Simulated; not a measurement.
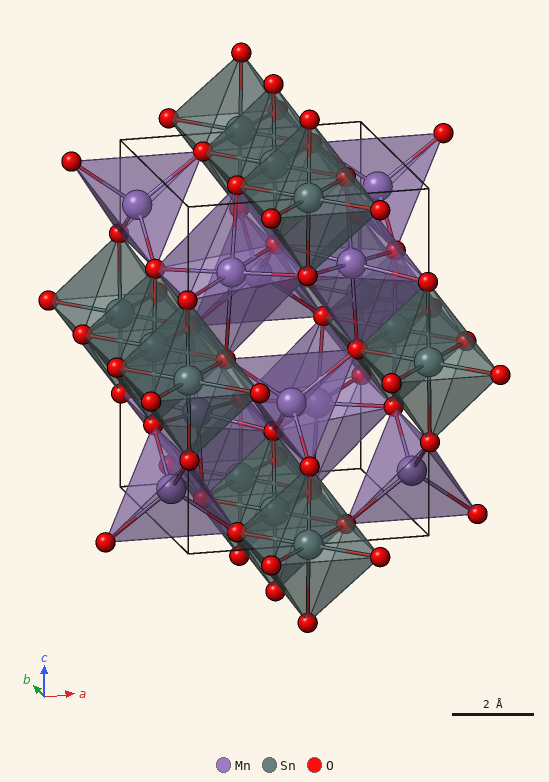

The structure as given in the input (polyhedral view of the cell 2 times as large as that of the calculation, set on its symmetry axes, seen slightly off an axis; polyhedra are completed across the faces of the cell).

Mn$_{2}$SnO$_{4}$: single-point calculation (part 1 of 2)

- system: Mn$_{2}$SnO$_{4}$ (Imma, 14 atoms in the cell)
- method: DFT PBE, scalar-relativistic, plane waves, PAW, spin-polarised

The structure derives from a Materials Project entry. Figures and captions count atoms from 1; the log counts them from 0 in places.

### Input file
```yaml
crystal:
  lattice:
    - [-3.1048588776, 3.1642128182, 4.4855670266]
    - [3.1048588776, -3.1642128182, 4.4855670266]
    - [3.1048588776, 3.1642128182, -4.4855670266]
  atoms:
    - { symbol: Mn, position: [0.61138935, 0.86138935, 0.75], spin: 4.0 }
    - { symbol: Mn, position: [0.38861065, 0.13861065, 0.25], spin: 4.0 }
    - { symbol: Mn, position: [0.0, 0.0, 0.5], spin: 4.0 }
    - { symbol: Mn, position: [0.0, 0.5, 0.0], spin: 4.0 }
    - { symbol: Sn, position: [0.0, 0.5, 0.5] }
    - { symbol: Sn, position: [0.5, 0.5, 0.0] }
    - { symbol: O, position: [0.24943489, 0.27301884, 0.52358395] }
    - { symbol: O, position: [0.24943489, 0.72585094, 0.97641605] }
    - { symbol: O, position: [0.78679261, 0.27213065, 0.51466196] }
    - { symbol: O, position: [0.25746869, 0.27213065, 0.98533804] }
    - { symbol: O, position: [0.74253131, 0.72786935, 0.01466196] }
    - { symbol: O, position: [0.21320739, 0.72786935, 0.48533804] }
    - { symbol: O, position: [0.75056511, 0.27414906, 0.02358395] }
    - { symbol: O, position: [0.75056511, 0.72698116, 0.47641605] }
basis:
  ecutwfc: 420
kpoints:
  mp_grid: { grid: [4, 4, 4] }
hamiltonian:
  xc: pbe
scf:
  occupations: { method: gaussian, width: 0.1 }
  lower_state_search: "off"
output:
  forces: true
  stress: true
  eigenvalues: true
  populations: true
magnetization:
  spin_polarized: true
```

Run on 2 threads of Arm Neoverse V2, 24 GiB of memory available, shared host.

Run as:
```bash
dft run input.yaml --threads 2 --pin off --max-ram 3584MiB --backend cpu --events-out ev --progress --plain --runs-dir out
```

### The program's output
```
Engine: dft, aarch64-unknown-linux-gnu
Pseudopotentials: kind: paw
Pseudopotential: Mn, paw, valence charge 15, recommended cutoff 420 eV (normal), Mn.paw
Pseudopotential: Sn, paw, valence charge 14, recommended cutoff 420 eV (normal), Sn.paw
Pseudopotential: O, paw, valence charge 6, recommended cutoff 420 eV (normal), O.paw
Functional definition: PBE
  parameter kappa = 0.804
  parameter beta = 0.06672455060314922
  exchange = pbe_x(kappa = kappa, mu = beta*pi^2/3)
  correlation = pbe_c(beta = beta)
Crystal: 14 atoms, lattice volume = 176.273 Å³
Basis set: ecut = 420 eV, 3463 PW (Γ), exchange–correlation on 90×90×90 points (8 copies of the dense FFT grid, shifted against one another)
Bands: 92, of which v1, the nominal top of the filled ones, is band 68 counted from 1 (67 counted from 0)
Symmetry: 8 space group operations
Space group: Imma (ITA 74), of the structure as read, at distance tolerance 5.6e-5 Å
Magnetic group: BNS 74.554 (UNI 652), of the structure as read, at distance tolerance 5.6e-5 Å
k-points: 18 of 64
Non-local potential: Mn, projectors of the file, l = 0: 3, l = 1: 2, l = 2: 3, l = 3: 1
Non-local potential: Sn, projectors of the file, l = 0: 2, l = 1: 2, l = 2: 2, l = 3: 2
Non-local potential: O, projectors of the file, l = 0: 2, l = 1: 2, l = 2: 1
PAW form: soft (Blöchl's): semilocal exchange-correlation on the pseudo side does not see the compensation charge
PAW one-centre angular grid: Mn, 590 points (default); XC on 64 Gauss nodes
PAW one-centre angular grid: Sn, 590 points (default); XC on 64 Gauss nodes
PAW one-centre angular grid: O, 110 points (default); XC on 64 Gauss nodes
Initial density: superposition of atomic densities (chi_scale 0.1, normalization cell, long waves kept (reshape's long-wave potential 0.10 eV rms))
Starting moments: Σ|m| = 16 μB on 4 of 14 sites
Initial wavefunctions: pseudopotential atomic-orbital guess
Functional: x = pbe(κ = 0.804, μ = 0.2195149727645171), c = pbe(β = 0.06672455060314922)
SCF iter   1: F=—  HF=-32201.907948 eV  |F-HF|=—  |Δ(HF+E_count)|=         —  Δρ=2.47e-1 (↑1.22e-1 ↓2.47e-1)  dr2=2.61e2  dr2_m=8.94e0  M=9.705 μB ∫|m|=10.041 μB  β_m=0.30  ethr=3.10e-3  ⟨swp⟩=5.3  Hψ=11385  notcnv=0  defer=88
preconditioner: auto → Kerker (q_TF=auto, 2.613 Å⁻¹)  [metal: Δε(μ)=0.007 eV  Ē_g=13.330 eV  σ=0.100 eV  W_gap=0.04  n_scr=58 (ndim 8)  ℏωp=28.5 eV  f_vac=0.000  D(μ)=18.70/eV (n_scr^D=258)]
spin=Collinear: Kerker preconditioning applied to the charge; magnetization (m = ρ↑ − ρ↓) channel mixes plain (no charge-response kernel on spin).
SCF iter   2: F=—  HF=-32186.160306 eV  |F-HF|=—  |Δ(HF+E_count)|=    1.57e1  Δρ=7.69e-2 (↑6.04e-2 ↓7.69e-2)  dr2=1.46e1  dr2_m=3.62e0  M=19.779 μB ∫|m|=19.781 μB  β_m=0.30  ethr=3.10e-3  ⟨swp⟩=4.0  Hψ=7876  notcnv=0  defer=409
Mixer restart at iter 2: flushing history
spin-set hold released at iteration 2 (the charge has settled, or the pull on large starting moments outlasts its swing): the magnetisation degrees of freedom join the quasi-Newton model from the next iteration; the mixer history was flushed
SCF iter   3: F=—  HF=-32183.660137 eV  |F-HF|=—  |Δ(HF+E_count)|=    2.50e0  Δρ=4.60e-2 (↑4.52e-2 ↓4.60e-2)  dr2=4.43e0  dr2_m=2.42e0  M=19.969 μB ∫|m|=19.971 μB  β_m=0.48  ethr=3.10e-3  ⟨swp⟩=2.9  Hψ=6741  notcnv=0  defer=358
SCF iter   4: F=—  HF=-32183.341394 eV  |F-HF|=—  |Δ(HF+E_count)|=   3.19e-1  Δρ=1.63e-2 (↑1.40e-2 ↓1.63e-2)  dr2=8.71e-1  dr2_m=2.10e-1  M=19.969 μB ∫|m|=19.972 μB  β_m=0.59  ethr=3.10e-3  ⟨swp⟩=2.2  Hψ=5006  notcnv=0  defer=347
SCF iter   5: F=—  HF=-32183.350982 eV  |F-HF|=—  |Δ(HF+E_count)|=   9.59e-3  Δρ=4.05e-3 (↑4.01e-3 ↓4.05e-3)  dr2=1.79e-1  dr2_m=1.15e-3  M=19.967 μB ∫|m|=19.973 μB  β_m=0.79  ethr=6.40e-4  ⟨swp⟩=2.6  Hψ=4576  notcnv=0  defer=347
SCF iter   6: F=—  HF=-32183.360344 eV  |F-HF|=—  |Δ(HF+E_count)|=   9.36e-3  Δρ=3.62e-3 (↑3.62e-3 ↓1.68e-3)  dr2=2.95e-2  dr2_m=4.53e-3  M=19.930 μB ∫|m|=19.936 μB  β_m=0.78  ethr=1.32e-4  ⟨swp⟩=2.1  Hψ=5184  notcnv=0  defer=346
SCF iter   7: F=—  HF=-32183.360382 eV  |F-HF|=—  |Δ(HF+E_count)|=   3.74e-5  Δρ=9.38e-4 (↑9.38e-4 ↓6.51e-4)  dr2=8.33e-3  dr2_m=1.28e-4  M=19.947 μB ∫|m|=19.953 μB  β_m=0.84  ethr=2.17e-5  ⟨swp⟩=2.0  Hψ=6017  notcnv=0  defer=346
SCF iter   8: F=—  HF=-32183.361252 eV  |F-HF|=—  |Δ(HF+E_count)|=   8.70e-4  Δρ=6.85e-4 (↑6.85e-4 ↓4.11e-4)  dr2=2.28e-3  dr2_m=5.85e-5  M=19.938 μB ∫|m|=19.944 μB  β_m=0.83  ethr=6.13e-6  ⟨swp⟩=2.1  Hψ=5080  notcnv=0  defer=346
SCF iter   9: F=—  HF=-32183.361155 eV  |F-HF|=—  |Δ(HF+E_count)|=   9.73e-5  Δρ=2.97e-4 (↑2.97e-4 ↓1.42e-4)  dr2=3.41e-4  dr2_m=2.24e-5  M=19.932 μB ∫|m|=19.938 μB  β_m=0.91  ethr=1.68e-6  ⟨swp⟩=2.0  Hψ=5425  notcnv=0  defer=346
SCF iter  10: F=—  HF=-32183.361208 eV  |F-HF|=—  |Δ(HF+E_count)|=   5.27e-5  Δρ=9.62e-5 (↑9.62e-5 ↓7.15e-5)  dr2=1.01e-4  dr2_m=1.03e-6  M=19.932 μB ∫|m|=19.938 μB  β_m=0.96  ethr=2.51e-7  ⟨swp⟩=2.4  Hψ=4376  notcnv=0  defer=346
SCF iter  11: F=—  HF=-32183.361211 eV  |F-HF|=—  |Δ(HF+E_count)|=   3.14e-6  Δρ=9.97e-5 (↑9.97e-5 ↓7.10e-5)  dr2=4.29e-5  dr2_m=1.38e-6  M=19.933 μB ∫|m|=19.939 μB  β_m=0.80  ethr=7.40e-8  ⟨swp⟩=2.0  Hψ=4190  notcnv=0  defer=346
SCF iter  12: F=—  HF=-32183.361408 eV  |F-HF|=—  |Δ(HF+E_count)|=   1.97e-4  Δρ=2.38e-5 (↑2.38e-5 ↓2.01e-5)  dr2=4.56e-6  dr2_m=1.14e-7  M=19.933 μB ∫|m|=19.939 μB  β_m=0.90  ethr=3.16e-8  ⟨swp⟩=2.1  Hψ=4304  notcnv=0  defer=346
SCF iter  13: F=—  HF=-32183.361408 eV  |F-HF|=—  |Δ(HF+E_count)|=   6.79e-7  Δρ=1.33e-5 (↑1.33e-5 ↓8.30e-6)  dr2=1.25e-6  dr2_m=2.99e-8  M=19.933 μB ∫|m|=19.939 μB  β_m=0.95  ethr=3.35e-9  ⟨swp⟩=2.0  Hψ=4069  notcnv=0  defer=346
SCF iter  14: F=—  HF=-32183.361408 eV  |F-HF|=—  |Δ(HF+E_count)|=   7.11e-8  Δρ=1.23e-5 (↑1.23e-5 ↓5.64e-6)  dr2=4.96e-7  dr2_m=3.75e-8  M=19.932 μB ∫|m|=19.938 μB  β_m=0.94  ethr=9.21e-10  ⟨swp⟩=2.0  Hψ=5002  notcnv=0  defer=346
SCF iter  15: F=-32183.361408 eV  HF=-32183.361408 eV  |F-HF|=4.58e-8  |Δ(HF+E_count)|=   4.23e-8  Δρ=3.80e-6 (↑3.80e-6 ↓3.59e-6)  dr2=9.11e-8  dr2_m=1.74e-10  M=19.933 μB ∫|m|=19.939 μB  ethr=7.35e-11  ⟨swp⟩=10.3  Hψ=16139  notcnv=0
SCF 1 converged in 15 iterations: F = -32183.361408 eV  dr2 = 9.11e-8
  greatest PAW one-centre occupation: 1.004 electrons in one spin orbital (limit 2), on the Mn atom at site 3 (counted from 0), in its partial waves of l = 1
```

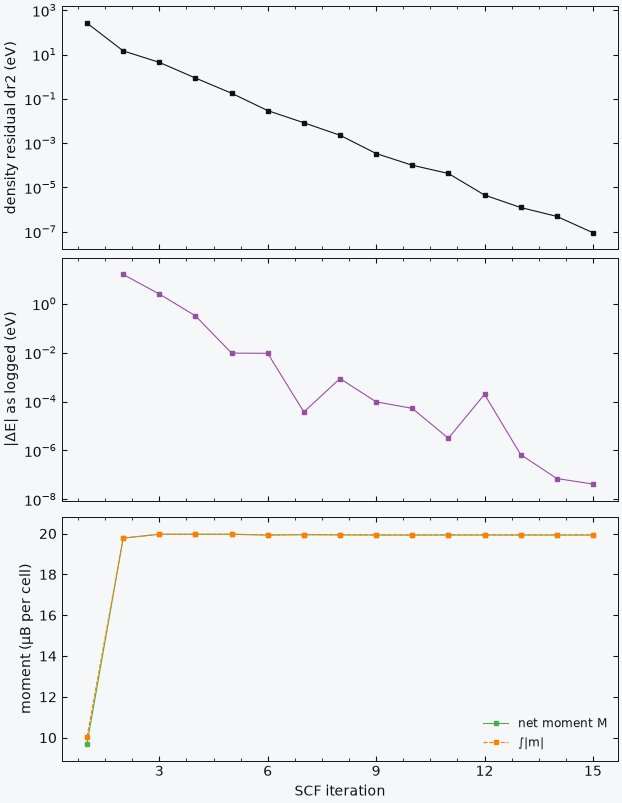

Convergence of the self-consistent field: density residual dr2, size of the energy change and magnetic moment against the SCF iteration. The residual falls at every step. The net moment goes from 9.7 to 19.9 μB per cell.

```
SCF converged after 15 iterations
Magnetization: 19.9326 μB (77.9663 up, 58.0337 down)
Absolute magnetization: 19.9334 μB (∫|ρ↑−ρ↓|, with the PAW one-centre terms)
Spin contamination: 0.0374 ħ² per cell (⟨S²⟩ above its minimum at these occupations)
Per-site moments (μB) at R_I (Å): [(3.980331985822276, 0.8493949994153446), (3.980331985822275, 0.8493949994153444), (4.103356145056232, 0.8911838918762224), (4.103356145056226, 0.8911838918762222), (0.018119701685572857, 0.8441198609181269), (0.01811970168557235, 0.8441198609181272), (0.09128378906536741, 0.8696908116985258), (0.09128378906536724, 0.8696908116985258), (0.12739551047015385, 0.8441198609181272), (0.12739551047015465, 0.8441198609181272), (0.1273955104701544, 0.8441198609181272), (0.12739551047015396, 0.8441198609181269), (0.09128378906536726, 0.8696908116985255), (0.09128378906536726, 0.8696908116985257)]
Free energy (F): -32183.361408 eV
Harris-Foulkes:  -32183.361408 eV  (|F-HF|=4.58e-8)
Internal energy: -32183.352288 eV  (E = F + TS)
E sigma→0 (E₀):  -32183.356848 eV
Entropy (-TS):   -0.009121 eV (-0.651 meV/atom)
Fermi energy:    11.338422 eV
--- Per-component energies (eV) ---
  E_band       = -1312.644091
  E_kinetic    = 2975.369964
  E_local      = -13329.937351  (includes V_loc(G=0)·N_el)
  E_nonlocal   = 1343.349498
  E_hartree    = 5736.743931
  E_xc         = -1793.068200
  E_vxc        = -1506.406792  (∫ρ·V_xc dr)
  E_paw        = -14789.135493  (= ΣΔE_a)
  E_vpaw       = -2268.523895  (= ΣTr[D̂ρ^β])
  E_aug_tail   = 0.019376  (compensation charges beyond the density's cutoff)
  E_ewald      = -12326.694014
  E_smearing   = -0.009121  (= −TS)
  E_closure    = -0.000000  (closes the sum)
  Σ components = -32183.361408   (vs F -32183.361408, Δ=0.00e0)
```

Run time: the PBE single point behind this (14 atoms in its input) took 31 s on 2 threads of Arm Neoverse V2. The machine was shared with other jobs. The program was a development build.
